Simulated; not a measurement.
**CH6AlGaOSe: one molecule under many settings**

How do the results and run time of CH6AlGaOSe respond when the settings are drawn wide?

Method: the settings change from run to run; program: unnamed code, Gaussian basis.

1 further run of the same task is left out (for a known fault of the program).

**1. The molecule**

The geometry comes from an earlier relaxation with PBE0-D4 in a triple-zeta def2 set; it is a stationary point, not always the lowest conformer.

11 atoms, charge 0, spin multiplicity 1.

Atoms are counted from 1 here; the program's logs count them from 0.

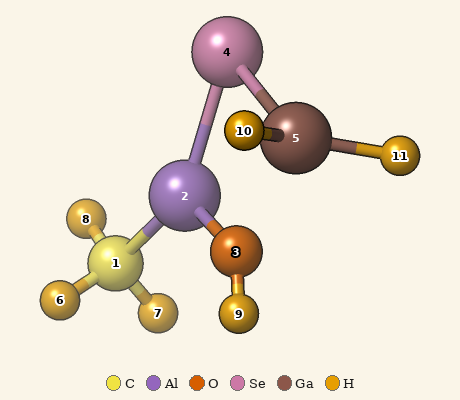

The structure; carbon yellow, aluminium purple, oxygen orange, selenium pink, gallium brown, hydrogen amber; atoms are numbered from 1 in the order of the file.

Geometry (Å):

```
C    -1.68881    0.23758    1.61624
Al   -0.53347   -0.28091    0.15370
O     0.94908    0.61498   -0.16536
Se   -0.41704   -1.82736   -1.48092
Ga    1.61901   -0.49881   -1.81923
H    -2.02064    1.27446    1.50890
H    -1.16848    0.15839    2.57536
H    -2.57668   -0.39658    1.66307
H     1.36472    1.37049    0.24938
H     1.53998    0.52293   -3.00475
H     2.93235   -1.17518   -1.29638
```

**2. B97M-V/pcseg-2**

Options: atoms shaken by 0.03 Å, density fitting with cc-pVTZ-jkfit, high accuracy.

The input, in.yaml:

```yaml
crystal:
  periodic: [false, false, false]
  atoms:
    - {symbol: C, position_ang: [-1.690898, 0.263194, 1.619728]}
    - {symbol: Al, position_ang: [-0.502838, -0.281305, 0.196993]}
    - {symbol: O, position_ang: [0.898509, 0.574176, -0.158713]}
    - {symbol: Se, position_ang: [-0.401177, -1.803315, -1.507802]}
    - {symbol: Ga, position_ang: [1.646779, -0.486404, -1.800963]}
    - {symbol: H, position_ang: [-2.027373, 1.278112, 1.492140]}
    - {symbol: H, position_ang: [-1.157869, 0.127169, 2.577884]}
    - {symbol: H, position_ang: [-2.602105, -0.398932, 1.602118]}
    - {symbol: H, position_ang: [1.354020, 1.391664, 0.242278]}
    - {symbol: H, position_ang: [1.495345, 0.485270, -2.988029]}
    - {symbol: H, position_ang: [2.962119, -1.148426, -1.290123]}
basis:
  gaussian: {orbitals: pcseg-2, fitting: {mean_field: cc-pVTZ-jkfit}}
hamiltonian: {xc: {name: B97M-V}}
accuracy: high
```

Started as:

```
$ dft run in.yaml --threads 2 --pin off --events-out ev --progress --plain --max-ram 32768MiB --backend cpu
```

The program printed:

```text
Functional definition: B97M-V
  name "B97M-V"
  cite "Mardirossian & Head-Gordon, J. Chem. Phys. 142, 074111 (2015) doi:10.1063/1.4907719"
  cite "Becke, J. Chem. Phys. 107, 8554 (1997) doi:10.1063/1.475007"
  cite "Vydrov & Van Voorhis, J. Chem. Phys. 133, 244103 (2010) doi:10.1063/1.3521275"
  # Of w^i u^j: cxij and so on, Table III.
  parameter cx00 = 1.000
  parameter cx01 = 1.308
  parameter cx02 = 1.901
  parameter cx10 = 0.416
  parameter cx11 = 3.070
  parameter css00 = 1.000
  parameter css02 = -1.855
  parameter css10 = -5.668
  parameter css32 = -20.497
  parameter css42 = -20.364
  parameter cos00 = 1.000
  parameter cos01 = 1.573
  parameter cos03 = -6.298
  parameter cos10 = 2.535
  parameter cos32 = -6.427
  parameter b = 6.0
  parameter c = 0.01
  gx(w, u) = cx00 + cx01*u + cx02*u^2 + (cx10 + cx11*u)*w
  gss(w, u) = css00 + css02*u^2 + css10*w + (css32*w^3 + css42*w^4)*u^2
  gos(w, u) = cos00 + cos01*u + cos03*u^3 + cos10*w + cos32*w^3*u^2
  exchange = spin_sum(e_x_unif_s*gx(b97_w, b97_u_x))
  correlation = spin_sum(e_c_pw_mod_same_spin*gss(b97_w, b97_u_same))
      + integral(e_c_pw_mod_opposite_spin*gos(b97_w_opposite, b97_u_opposite)) + vv10(b, c)
873 factors; integrals over basis functions are off by at most 8.0e-1 eV
mean field evaluation 1: about -127475.5125 eV, gradient 8.3e1 eV
mean field evaluation 2: about -127448.4191 eV, gradient 1.3e2 eV
mean field evaluation 4: about -127488.9657 eV, gradient 1.1e1 eV
mean field evaluation 8: about -127489.2678 eV, gradient 3.2e-1 eV
mean field evaluation 16: about -127489.2680 eV, gradient 7.7e-5 eV
mean field -127489.26801268 eV, -4685.1441841363 hartree, gradient 9.6e-8 eV, S^2 0.000000; 0 other end points of the search recorded, 0 dependent functions left out
reference -127489.26802115 eV, -4685.1441844479 hartree; 49, 49 occupied and 215, 215 virtual orbitals, 873 factors
Total energy: -127489.26802115 eV, -4685.1441844479 hartree
```

Wall time 80 s (2 threads of AMD EPYC 7R13, shared host); peak memory 0.94 GiB.

**3. PBE-QIDH/x2c-TZVPPall**

Options: multiplicity 3.

The input, in.yaml:

```yaml
crystal:
  periodic: [false, false, false]
  atoms:
    - {symbol: C, position_ang: [-1.688806, 0.237581, 1.616237]}
    - {symbol: Al, position_ang: [-0.533473, -0.280907, 0.153704]}
    - {symbol: O, position_ang: [0.949078, 0.614978, -0.165362]}
    - {symbol: Se, position_ang: [-0.417045, -1.827365, -1.480920]}
    - {symbol: Ga, position_ang: [1.619010, -0.498806, -1.819235]}
    - {symbol: H, position_ang: [-2.020638, 1.274462, 1.508899]}
    - {symbol: H, position_ang: [-1.168482, 0.158391, 2.575355]}
    - {symbol: H, position_ang: [-2.576684, -0.396581, 1.663068]}
    - {symbol: H, position_ang: [1.364717, 1.370486, 0.249384]}
    - {symbol: H, position_ang: [1.539978, 0.522930, -3.004751]}
    - {symbol: H, position_ang: [2.932345, -1.175179, -1.296379]}
basis:
  gaussian: {orbitals: x2c-TZVPPall}
magnetization: {spin_polarized: true, initial_magnetization: 2}
hamiltonian: {xc: {name: PBE-QIDH}}
```

Started as:

```
$ dft run in.yaml --threads 2 --pin off --events-out ev --progress --plain --max-ram 32768MiB --backend cuda --devices 0, --max-vram 18GiB
```

The program printed:

```text
Functional definition: PBE-QIDH
  name "PBE-QIDH"
  cite "Brémond, Sancho-García, Pérez-Jiménez & Adamo, J. Chem. Phys. 141, 031101 (2014) doi:10.1063/1.4890314"
  cite "Perdew, Burke & Ernzerhof, Phys. Rev. Lett. 77, 3865 (1996) doi:10.1103/PhysRevLett.77.3865"
  parameter a = 3^(-1/3)
  parameter c = 1/3
  exchange = (1 - a)*pbe_x + a*exact_x
  correlation = (1 - c)*pbe_c + c*(mp2_os + mp2_ss)
1729 factors; integrals over basis functions are off by at most 1.2e-3 eV
mean field evaluation 1: about -128747.7321 eV, gradient 4.1e1 eV
mean field evaluation 2: about -128747.7350 eV, gradient 4.1e1 eV
mean field evaluation 4: about -128754.8629 eV, gradient 4.7e0 eV
mean field evaluation 8: about -128755.0786 eV, gradient 6.4e-1 eV
mean field evaluation 16: about -128755.1338 eV, gradient 1.3e-1 eV
mean field evaluation 32: about -128755.5900 eV, gradient 4.4e-5 eV
mean field evaluation 64: about -128753.9355 eV, gradient 3.6e0 eV
mean field -128755.59003152 eV, -4731.6806599850 hartree, gradient 3.1e-6 eV, S^2 2.019975; 7 other end points of the search recorded, 0 dependent functions left out
25 core orbitals not correlated: weight in the atoms' cores, before any rotation towards them, 1.000 or more for the frozen orbitals, at most 0.000 for the correlated occupied ones
reference -128755.59004793 eV, -4731.6806605878 hartree; 25, 23 occupied and 234, 236 virtual orbitals, 1729 factors
second order -30.44381736 eV of doubles, -0.00000000 eV of singles
Total energy: -128765.73798705 eV, -4732.0535904719 hartree
Relativity: scalar
```

Wall time 18 s (1 × H100 (card shared with other runs) with 2 threads of AMD EPYC 7R13, shared host); peak host memory 1.3 GiB.

⟨S²⟩ 2.020.

**4. wB97X/cc-pVDZ**

This run has multiplicity 3, atoms shaken by 0.08 Å, finite nuclei.

The input, in.yaml:

```yaml
crystal:
  periodic: [false, false, false]
  atoms:
    - {symbol: C, position_ang: [-1.669805, 0.326645, 1.595085]}
    - {symbol: Al, position_ang: [-0.633414, -0.309599, 0.073012]}
    - {symbol: O, position_ang: [0.910558, 0.569198, -0.324775]}
    - {symbol: Se, position_ang: [-0.408907, -1.712961, -1.544402]}
    - {symbol: Ga, position_ang: [1.725532, -0.437046, -1.814728]}
    - {symbol: H, position_ang: [-1.995566, 1.262548, 1.555617]}
    - {symbol: H, position_ang: [-1.012005, 0.114561, 2.565677]}
    - {symbol: H, position_ang: [-2.555163, -0.340391, 1.650158]}
    - {symbol: H, position_ang: [1.448603, 1.423145, 0.246446]}
    - {symbol: H, position_ang: [1.479191, 0.431568, -3.124269]}
    - {symbol: H, position_ang: [2.979607, -1.129221, -1.191035]}
basis:
  gaussian: {orbitals: cc-pVDZ, nuclear_model: gaussian}
magnetization: {spin_polarized: true, initial_magnetization: 2}
hamiltonian: {xc: {name: wB97X}}
```

Started as:

```
$ dft run in.yaml --threads 2 --pin off --events-out ev --progress --plain --max-ram 32768MiB --backend cpu
```

The program printed:

```text
Functional definition: wB97X
  name "wB97X"
  cite "Chai & Head-Gordon, J. Chem. Phys. 128, 084106 (2008) doi:10.1063/1.2834918"
  cite "Becke, J. Chem. Phys. 107, 8554 (1997) doi:10.1063/1.475007"
  parameter omega = 0.3/bohr
  parameter cx = 0.157706
  parameter cx1 = 0.726479
  parameter cx2 = 1.04760
  parameter cx3 = -5.70635
  parameter cx4 = 13.2794
  parameter css1 = -4.33879
  parameter css2 = 18.2308
  parameter css3 = -31.7430
  parameter css4 = 17.2901
  parameter cos1 = 2.37031
  parameter cos2 = -11.3995
  parameter cos3 = 6.58405
  parameter cos4 = -3.78132
  # The coefficients of nought are those of the uniform gas.
  exchange = spin_sum(e_x_unif_sr(omega)*poly(b97_u_x, 1 - cx, cx1, cx2, cx3, cx4)) + cx*exact_x_sr(omega)
      + exact_x_lr(omega)
  correlation = spin_sum(e_c_pw_same_spin*poly(b97_u_same, 1, css1, css2, css3, css4))
      + integral(e_c_pw_opposite_spin*poly(b97_u_opposite, 1, cos1, cos2, cos3, cos4))
1348 factors; integrals over basis functions are off by at most 1.0e-3 eV
396 factors; integrals over basis functions are off by at most 5.9e-6 eV
mean field evaluation 1: about -127495.4197 eV, gradient 4.1e1 eV
mean field evaluation 2: about -127490.1180 eV, gradient 5.7e1 eV
mean field evaluation 4: about -127502.7179 eV, gradient 2.2e0 eV
mean field evaluation 8: about -127502.8362 eV, gradient 3.7e-1 eV
mean field evaluation 16: about -127503.0519 eV, gradient 1.2e0 eV
mean field evaluation 32: about -127503.1791 eV, gradient 2.8e0 eV
mean field -127503.46999743 eV, -4685.6660974495 hartree, gradient 2.5e-5 eV, S^2 2.008344; 6 other end points of the search recorded, 0 dependent functions left out
reference -127503.46996549 eV, -4685.6660962756 hartree; 50, 48 occupied and 80, 82 virtual orbitals, 1348 factors
Total energy: -127503.46996549 eV, -4685.6660962756 hartree
```

It took 44 s on 2 threads of AMD EPYC 7R13, shared host; peak memory 0.87 GiB.

⟨S²⟩ 2.008.

**5. wB97X/cc-pVTZ-DK**

This run has multiplicity 3.

The input, in.yaml:

```yaml
crystal:
  periodic: [false, false, false]
  atoms:
    - {symbol: C, position_ang: [-1.688806, 0.237581, 1.616237]}
    - {symbol: Al, position_ang: [-0.533473, -0.280907, 0.153704]}
    - {symbol: O, position_ang: [0.949078, 0.614978, -0.165362]}
    - {symbol: Se, position_ang: [-0.417045, -1.827365, -1.480920]}
    - {symbol: Ga, position_ang: [1.619010, -0.498806, -1.819235]}
    - {symbol: H, position_ang: [-2.020638, 1.274462, 1.508899]}
    - {symbol: H, position_ang: [-1.168482, 0.158391, 2.575355]}
    - {symbol: H, position_ang: [-2.576684, -0.396581, 1.663068]}
    - {symbol: H, position_ang: [1.364717, 1.370486, 0.249384]}
    - {symbol: H, position_ang: [1.539978, 0.522930, -3.004751]}
    - {symbol: H, position_ang: [2.932345, -1.175179, -1.296379]}
basis:
  gaussian: {orbitals: cc-pVTZ-DK}
magnetization: {spin_polarized: true, initial_magnetization: 2}
hamiltonian: {xc: {name: wB97X}}
```

Launched as before.

The program printed:

```text
Functional definition: wB97X
  name "wB97X"
  cite "Chai & Head-Gordon, J. Chem. Phys. 128, 084106 (2008) doi:10.1063/1.2834918"
  cite "Becke, J. Chem. Phys. 107, 8554 (1997) doi:10.1063/1.475007"
  parameter omega = 0.3/bohr
  parameter cx = 0.157706
  parameter cx1 = 0.726479
  parameter cx2 = 1.04760
  parameter cx3 = -5.70635
  parameter cx4 = 13.2794
  parameter css1 = -4.33879
  parameter css2 = 18.2308
  parameter css3 = -31.7430
  parameter css4 = 17.2901
  parameter cos1 = 2.37031
  parameter cos2 = -11.3995
  parameter cos3 = 6.58405
  parameter cos4 = -3.78132
  # The coefficients of nought are those of the uniform gas.
  exchange = spin_sum(e_x_unif_sr(omega)*poly(b97_u_x, 1 - cx, cx1, cx2, cx3, cx4)) + cx*exact_x_sr(omega)
      + exact_x_lr(omega)
  correlation = spin_sum(e_c_pw_same_spin*poly(b97_u_same, 1, css1, css2, css3, css4))
      + integral(e_c_pw_opposite_spin*poly(b97_u_opposite, 1, cos1, cos2, cos3, cos4))
1770 factors; their error is unknown
387 factors; integrals over basis functions are off by at most 9.5e-6 eV
mean field evaluation 1: about -128803.0224 eV, gradient 4.8e1 eV
mean field evaluation 2: about -128801.1625 eV, gradient 5.5e1 eV
mean field evaluation 4: about -128811.8311 eV, gradient 2.6e0 eV
mean field evaluation 8: about -128811.9582 eV, gradient 2.5e-1 eV
mean field evaluation 16: about -128812.3534 eV, gradient 9.6e-2 eV
mean field evaluation 32: about -128812.7170 eV, gradient 2.6e-5 eV
mean field -128812.71702543 eV, -4733.7800382890 hartree, gradient 1.4e-5 eV, S^2 2.008509; 6 other end points of the search recorded, 0 dependent functions left out
reference -128812.71699188 eV, -4733.7800370559 hartree; 50, 48 occupied and 214, 216 virtual orbitals, 1770 factors
Total energy: -128812.71699188 eV, -4733.7800370559 hartree
Relativity: scalar
```

Wall time 2.5 min (2 threads of AMD EPYC 7R13, shared host); peak memory 2.6 GiB.

⟨S²⟩ 2.009.

(Continued in part 2 of 2.)
